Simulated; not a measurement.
Geometry relaxation, with input and output: Ta₃₅N₁₈ (part 1 of 3)

- system: Ta₃₅N₁₈ (defect cell, 53 atoms in the cell)
- method: DFT PBE, scalar-relativistic, plane waves, PAW, spin-polarised

The structure derives from a Materials Project entry.

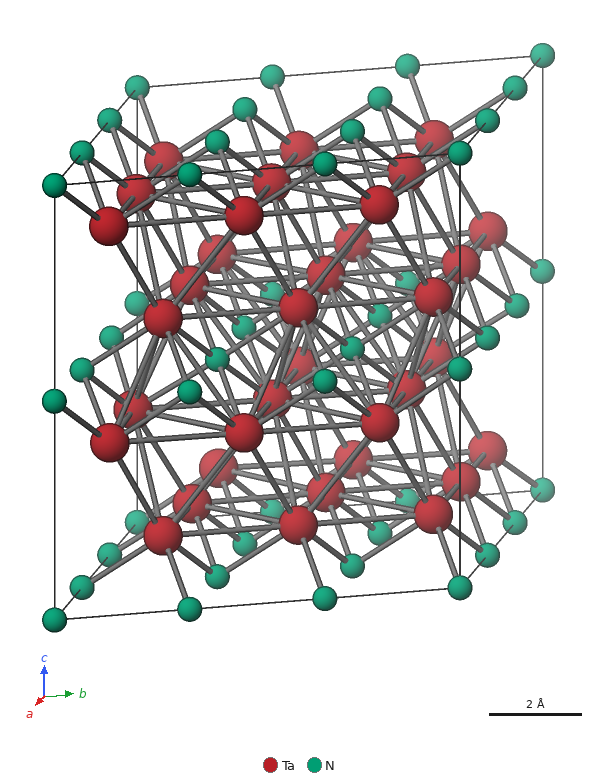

*The starting structure (ball-and-stick view of the cell of the calculation, seen slightly off an axis). An atom can appear more than once, as a periodic image.*

Near neighbours in the periodic cell (some may lie outside the picture): Ta has 3 N at 2.18 to 2.22 Å and 12 Ta at 2.96 to 3.18 Å; Ta has 3 N at 2.10 to 2.28 Å and 11 Ta at 2.96 to 3.20 Å; N has 6 Ta at 2.14 to 2.24 Å; N has 5 Ta at 2.10 to 2.28 Å.

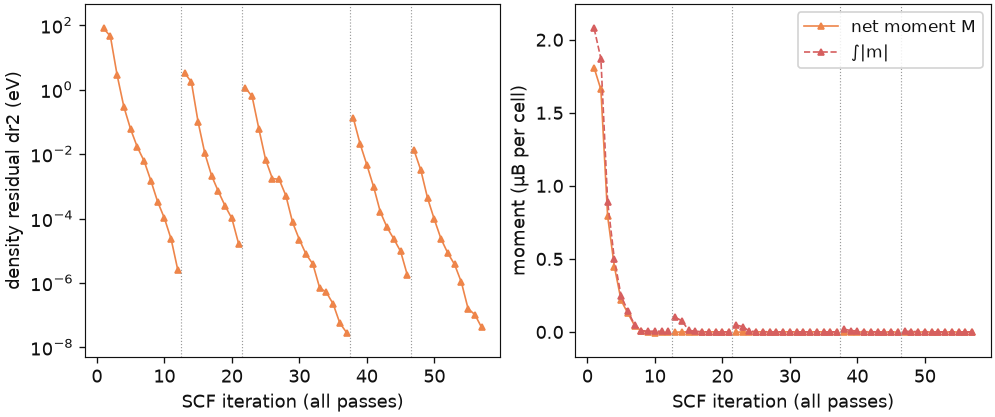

*Convergence of the self-consistent field: density residual dr2 and magnetic moment against the SCF iteration. The dotted lines part the SCF passes of the relaxation: geometry steps, rejected trials and re-solves on a re-selected basis.*

The 5 passes take 9 to 16 iterations each, 57 in all. The net moment goes from 1.8 to 0.0 μB per cell, and ∫|m| falls to zero.

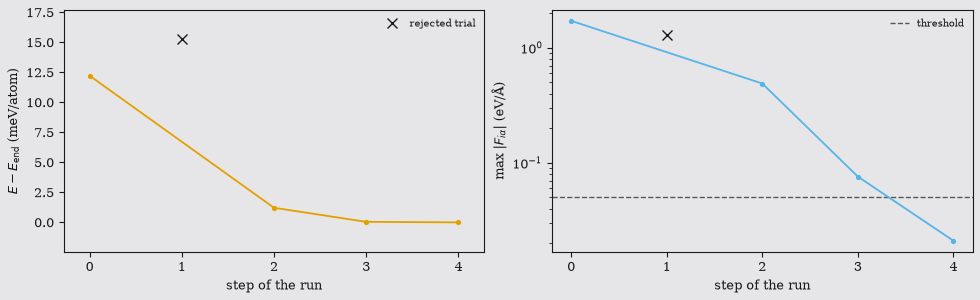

*Progress of the relaxation, step by step (the first geometry is step 0 here and step 1 in the log).*

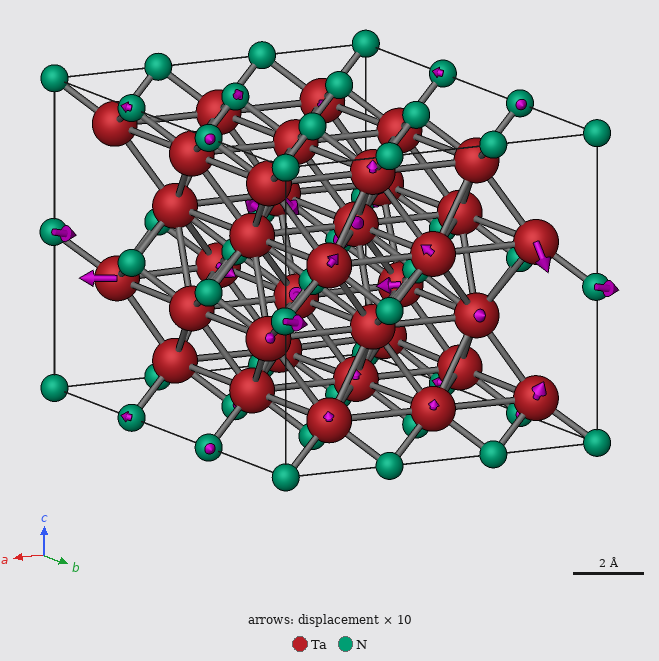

*The starting structure with the displacements as pink arrows, magnified 10 times (ball-and-stick view of the cell of the calculation, seen at an oblique angle).*

The energy falls by 12.2 meV per atom in 4 geometry steps. The largest force component goes from 1.7 to 0.021 eV/Å. The line search rejected the trial step at point 1 (counted from 0) and went back. Ta12 moves most: 0.11 Å. Largest moves by element: Ta 0.11 Å, N 0.09 Å. The cell stays as it was. Distances before and after: Ta12–N37 2.275 → 2.124 Å, Ta6–Ta12 3.060 → 3.205 Å, Ta6–Ta8 3.197 → 3.084 Å, Ta2–Ta4 3.101 → 3.205 Å. Among the angles that change: Ta12–N37–Ta35 86.9° → 91.5°, Ta23–N43–Ta29 89.1° → 93.3°, Ta12–N37–Ta23 178.8° → 175.0°. (Atoms are counted from 1 in the order of the input.)

The input that produced these results follows, with the program's output.

## Input file
```yaml
crystal:
  lattice:
    - [9.338585, 0.0, 0.0]
    - [-4.669292, 8.087451, 0.0]
    - [0.0, 0.0, 9.739682]
  atoms:
    - { symbol: Ta, position: [0.222222, 0.111111, 0.872644] }
    - { symbol: Ta, position: [0.2180878515, 0.4439825929, 0.3748148509] }
    - { symbol: Ta, position: [0.222222, 0.444444, 0.872644] }
    - { symbol: Ta, position: [0.2223708518, 0.7781657546, 0.3722159002] }
    - { symbol: Ta, position: [0.222222, 0.777778, 0.872644] }
    - { symbol: Ta, position: [0.5498093865, 0.1018985209, 0.3752784112] }
    - { symbol: Ta, position: [0.555556, 0.111111, 0.872644] }
    - { symbol: Ta, position: [0.5553357025, 0.4469575489, 0.3746529781] }
    - { symbol: Ta, position: [0.555556, 0.444444, 0.872644] }
    - { symbol: Ta, position: [0.555556, 0.777778, 0.372644] }
    - { symbol: Ta, position: [0.555556, 0.777778, 0.872644] }
    - { symbol: Ta, position: [0.8825539315, 0.1123612998, 0.3730566024] }
    - { symbol: Ta, position: [0.888889, 0.111111, 0.872644] }
    - { symbol: Ta, position: [0.888889, 0.444444, 0.372644] }
    - { symbol: Ta, position: [0.888889, 0.444444, 0.872644] }
    - { symbol: Ta, position: [0.8924203832, 0.7801534146, 0.3720909319] }
    - { symbol: Ta, position: [0.888889, 0.777778, 0.872644] }
    - { symbol: Ta, position: [0.1066152587, 0.2224844152, 0.1318915131], spin: 0.5 }
    - { symbol: Ta, position: [0.1149473922, 0.2212058914, 0.6258647742], spin: 0.5 }
    - { symbol: Ta, position: [0.111111, 0.555556, 0.127356] }
    - { symbol: Ta, position: [0.111111, 0.555556, 0.627356] }
    - { symbol: Ta, position: [0.1121940164, 0.8867818216, 0.1242848358], spin: 0.5 }
    - { symbol: Ta, position: [0.1127458451, 0.8879617733, 0.6290357308], spin: 0.5 }
    - { symbol: Ta, position: [0.4458345759, 0.2263375972, 0.1264945334], spin: 0.5 }
    - { symbol: Ta, position: [0.4454304721, 0.2199814722, 0.6294492157], spin: 0.5 }
    - { symbol: Ta, position: [0.444444, 0.555556, 0.127356] }
    - { symbol: Ta, position: [0.444444, 0.555556, 0.627356] }
    - { symbol: Ta, position: [0.444444, 0.888889, 0.127356] }
    - { symbol: Ta, position: [0.444444, 0.888889, 0.627356] }
    - { symbol: Ta, position: [0.777778, 0.222222, 0.127356] }
    - { symbol: Ta, position: [0.777778, 0.222222, 0.627356] }
    - { symbol: Ta, position: [0.777778, 0.555556, 0.127356] }
    - { symbol: Ta, position: [0.777778, 0.555556, 0.627356] }
    - { symbol: Ta, position: [0.777778, 0.888889, 0.127356] }
    - { symbol: Ta, position: [0.777778, 0.888889, 0.627356] }
    - { symbol: "N", position: [0.0, 0.0, 0.0] }
    - { symbol: "N", position: [0.0029663237, -8.26443e-05, 0.5040640587], spin: 0.5 }
    - { symbol: "N", position: [0.0, 0.333333, 0.0] }
    - { symbol: "N", position: [0.0, 0.333333, 0.5] }
    - { symbol: "N", position: [0.0, 0.666667, 0.0] }
    - { symbol: "N", position: [0.0, 0.666667, 0.5] }
    - { symbol: "N", position: [0.333333, 0.0, 0.0] }
    - { symbol: "N", position: [0.337923346, 0.0056932665, 0.4996729458], spin: 0.5 }
    - { symbol: "N", position: [0.333333, 0.333333, 0.0] }
    - { symbol: "N", position: [0.3312553231, 0.3306944786, 0.4973303849], spin: 0.5 }
    - { symbol: "N", position: [0.333333, 0.666667, 0.0] }
    - { symbol: "N", position: [0.333333, 0.666667, 0.5] }
    - { symbol: "N", position: [0.666667, 0.0, 0.0] }
    - { symbol: "N", position: [0.666667, 0.0, 0.5] }
    - { symbol: "N", position: [0.666667, 0.333333, 0.0] }
    - { symbol: "N", position: [0.666667, 0.333333, 0.5] }
    - { symbol: "N", position: [0.666667, 0.666667, 0.0] }
    - { symbol: "N", position: [0.666667, 0.666667, 0.5] }
magnetization:
  spin_polarized: true
basis:
  ecutwfc: 420
  fft_grid_basis: typed
kpoints:
  mp_grid: { grid: [3, 3, 1] }
hamiltonian:
  xc: pbe
  pseudopotentials: { kind: paw }
scf:
  occupations: { method: gaussian, width: 0.05 }
output:
  forces: true
  stress: false
  eigenvalues: false
  bader: false
  write_density: false
  volumetric_format: npy
  populations: true
relax:
  adjacent_minimum: "off"
  max_steps: 30
  f_tol: 0.05
```

Launched with:
```bash
dft run input.yaml --threads 8 --pin off --max-ram 16384MiB --backend cpu --events-out ev --progress --plain --runs-dir out
```

## Output
```
settings of this run that can trade accuracy for cost: output.eigenvalues: false. Do not mix this run's numbers with those of runs without the same settings; the input reference describes each key
Engine: dft, aarch64-unknown-linux-gnu
Pseudopotentials: kind: paw
Pseudopotential: Ta, paw, valence charge 13, recommended cutoff 420 eV (normal), Ta.paw
Pseudopotential: N, paw, valence charge 5, recommended cutoff 420 eV (normal), N.paw
Functional definition: PBE
  parameter kappa = 0.804
  parameter beta = 0.06672455060314922
  exchange = pbe_x(kappa = kappa, mu = beta*pi^2/3)
  correlation = pbe_c(beta = beta)
Crystal: 53 atoms, lattice volume = 735.593 Å³
Basis set: ecut = 420 eV, 14385 PW (Γ), exchange–correlation on 128×128×144 points (8 copies of the dense FFT grid, shifted against one another)
Bands: 330, of which v1, the nominal top of the filled ones, is band 273 counted from 1 (272 counted from 0)
Symmetry: 1 space group operations
Space group: P1 (ITA 1), of the structure as read, at distance tolerance 9.0e-5 Å
Magnetic group: BNS 1.1 (UNI 1), of the structure as read, at distance tolerance 9.0e-5 Å
k-points: 5 of 9 (time reversal used)
Non-local potential: Ta, projectors of the file, l = 0: 3, l = 1: 2, l = 2: 2, l = 3: 1
Non-local potential: N, projectors of the file, l = 0: 2, l = 1: 2, l = 2: 1
PAW form: soft (Blöchl's): semilocal exchange-correlation on the pseudo side does not see the compensation charge
PAW one-centre angular grid: Ta, 590 points (default); XC on 64 Gauss nodes
PAW one-centre angular grid: N, 110 points (default); XC on 64 Gauss nodes
Initial density: superposition of atomic densities (chi_scale 0.1, normalization cell, long waves kept (reshape's long-wave potential 0.15 eV rms))
Starting moments: Σ|m| = 4.5 μB on 9 of 53 sites
Initial wavefunctions: pseudopotential atomic-orbital guess
Functional: x = pbe(κ = 0.804, μ = 0.2195149727645171), c = pbe(β = 0.06672455060314922)
SCF iter   1: F=—  HF=-354594.017958 eV  |F-HF|=—  |Δ(HF+E_count)|=         —  Δρ=3.34e-2 (↑3.34e-2 ↓2.77e-2)  dr2=8.05e1  dr2_m=3.20e-1  M=1.807 μB ∫|m|=2.077 μB  β_m=0.30  ethr=3.10e-3  ⟨swp⟩=5.8  Hψ=12340  notcnv=0  defer=135
Mixer restart at iter 1: flushing history
preconditioner: auto → Kerker (q_TF=auto, 2.595 Å⁻¹)  [metal: Δε(μ)=0.003 eV  Ē_g=7.551 eV  σ=0.050 eV  W_gap=0.03  n_scr=212 (ndim 8)  ℏωp=22.3 eV  f_vac=0.001  D(μ)=32.63/eV (n_scr^D=290)]
spin=Collinear: Kerker preconditioning applied to the charge; magnetization (m = ρ↑ − ρ↓) channel mixes plain (no charge-response kernel on spin).
SCF iter   2: F=—  HF=-354586.991928 eV  |F-HF|=—  |Δ(HF+E_count)|=    7.03e0  Δρ=2.38e-2 (↑2.38e-2 ↓2.07e-2)  dr2=4.58e1  dr2_m=1.93e-1  M=1.659 μB ∫|m|=1.870 μB  β_m=0.65  ethr=3.10e-3  ⟨swp⟩=2.0  Hψ=4621  notcnv=0  defer=480
SCF iter   3: F=—  HF=-354582.370909 eV  |F-HF|=—  |Δ(HF+E_count)|=    4.62e0  Δρ=6.09e-3 (↑5.48e-3 ↓6.09e-3)  dr2=2.84e0  dr2_m=9.12e-3  M=0.791 μB ∫|m|=0.891 μB  β_m=0.72  ethr=3.10e-3  ⟨swp⟩=3.0  Hψ=5154  notcnv=0  defer=480
SCF iter   4: F=—  HF=-354581.921370 eV  |F-HF|=—  |Δ(HF+E_count)|=   4.50e-1  Δρ=3.02e-3 (↑2.98e-3 ↓3.02e-3)  dr2=2.94e-1  dr2_m=1.44e-3  M=0.446 μB ∫|m|=0.496 μB  β_m=0.73  ethr=5.21e-4  ⟨swp⟩=3.6  Hψ=5118  notcnv=0  defer=494
SCF iter   5: F=—  HF=-354581.940490 eV  |F-HF|=—  |Δ(HF+E_count)|=         —  Δρ=1.08e-3 (↑9.63e-4 ↓1.08e-3)  dr2=5.95e-2  dr2_m=8.67e-4  M=0.215 μB ∫|m|=0.245 μB  β_m=0.73  ethr=5.39e-5  ⟨swp⟩=2.0  Hψ=4658  notcnv=0  defer=494
SCF iter   6: F=—  HF=-354581.956484 eV  |F-HF|=—  |Δ(HF+E_count)|=   1.60e-2  Δρ=5.13e-4 (↑4.75e-4 ↓5.13e-4)  dr2=1.64e-2  dr2_m=2.23e-4  M=0.127 μB ∫|m|=0.143 μB  β_m=0.87  ethr=1.09e-5  ⟨swp⟩=2.0  Hψ=4469  notcnv=0  defer=494
SCF iter   7: F=—  HF=-354581.960313 eV  |F-HF|=—  |Δ(HF+E_count)|=   3.83e-3  Δρ=2.05e-4 (↑1.89e-4 ↓2.05e-4)  dr2=6.11e-3  dr2_m=1.54e-5  M=0.043 μB ∫|m|=0.047 μB  β_m=0.93  ethr=3.02e-6  ⟨swp⟩=2.0  Hψ=4474  notcnv=0  defer=494
SCF iter   8: F=—  HF=-354581.960740 eV  |F-HF|=—  |Δ(HF+E_count)|=   4.27e-4  Δρ=1.48e-4 (↑1.48e-4 ↓1.39e-4)  dr2=1.50e-3  dr2_m=7.76e-7  M=0.005 μB ∫|m|=0.009 μB  β_m=0.95  ethr=1.12e-6  ⟨swp⟩=2.0  Hψ=4474  notcnv=0  defer=494
SCF iter   9: F=—  HF=-354581.960763 eV  |F-HF|=—  |Δ(HF+E_count)|=   2.31e-5  Δρ=6.86e-5 (↑6.86e-5 ↓6.82e-5)  dr2=3.34e-4  dr2_m=4.32e-7  M=-0.003 μB ∫|m|=0.004 μB  β_m=0.98  ethr=2.75e-7  ⟨swp⟩=2.0  Hψ=4608  notcnv=0  defer=494
SCF iter  10: F=—  HF=-354581.960837 eV  |F-HF|=—  |Δ(HF+E_count)|=   7.34e-5  Δρ=3.85e-5 (↑3.47e-5 ↓3.85e-5)  dr2=1.03e-4  dr2_m=2.89e-7  M=-0.005 μB ∫|m|=0.005 μB  β_m=0.95  ethr=6.13e-8  ⟨swp⟩=2.0  Hψ=4616  notcnv=0  defer=494
SCF iter  11: F=—  HF=-354581.960844 eV  |F-HF|=—  |Δ(HF+E_count)|=   7.55e-6  Δρ=2.02e-5 (↑1.90e-5 ↓2.02e-5)  dr2=2.30e-5  dr2_m=1.59e-7  M=-0.004 μB ∫|m|=0.004 μB  β_m=0.94  ethr=1.89e-8  ⟨swp⟩=2.0  Hψ=4618  notcnv=0  defer=494
SCF iter  12: F=-354581.960844 eV  HF=-354581.960844 eV  |F-HF|=8.98e-7  |Δ(HF+E_count)|=   1.89e-7  Δρ=7.91e-6 (↑7.58e-6 ↓7.91e-6)  dr2=2.47e-6  dr2_m=5.15e-8  M=-0.003 μB ∫|m|=0.003 μB  ethr=4.23e-9  ⟨swp⟩=1.7  Hψ=7994  notcnv=0
WARN: the starting moments were not kept: the SCF closed with an absolute magnetisation of 3.0e-3 μB, where they sum to 4.5 μB in size (9 sites). That is at most 0.1 of that sum. Measured as dr2_m measures the in/out step, that magnetisation stands 6.4e-8 eV from none, at or under the dr2_threshold of 6.3e-5 eV: it is no larger than a step whose dr2_m would equal this threshold. The system may hold no moment; this SCF shows only that its start led to no more than that. To try another start: raise the starting moments (crystal.atoms[].spin, magnetization.per_species, magnetization.initial_magnetization, or on a non-collinear deck that types none of these the spinor_matrix: blocks that start its atoms; where the total moment is fixed, keep their sum and leave initial_magnetization as it is; typed ones take the place of any that the run laid by itself, positive ones on a crystal's lanthanoids without a Hubbard term where scf.initial_density.shell_occupations: [] is typed) or, if the notice of its spin-set hold's release reads "site moments contracting" or "site moments show no strong build", lengthen the hold (scf.mixing.spin_hold: { on: { confirm: 4 } }). Each may lead to a state that holds a moment. A second SCF, from the converged charge density, with the starting moments and any scf.initial_density.shell_occupations laid on it anew, would have followed, and was not run: the deck does not ask for one (magnetization.retry_lost_moments is false, the default). To let it run, set magnetization.retry_lost_moments: true and run the deck again, where that key's refused combinations let it; where memory then withholds it, that run's warning says so.
SCF 1 converged in 12 iterations: F = -354581.960844 eV  dr2 = 2.47e-6
  greatest PAW one-centre occupation: 0.999 electrons in one spin orbital (limit 2), on the Ta atom at site 28 (counted from 0), in its partial waves of l = 0
```

Time and hardware: the run behind this (53 atoms in its input) took 8.1 min (wall time) on 8 threads of Arm Neoverse V1, with a peak memory of 8.1 GiB. The host was shared, and the program was a development build.
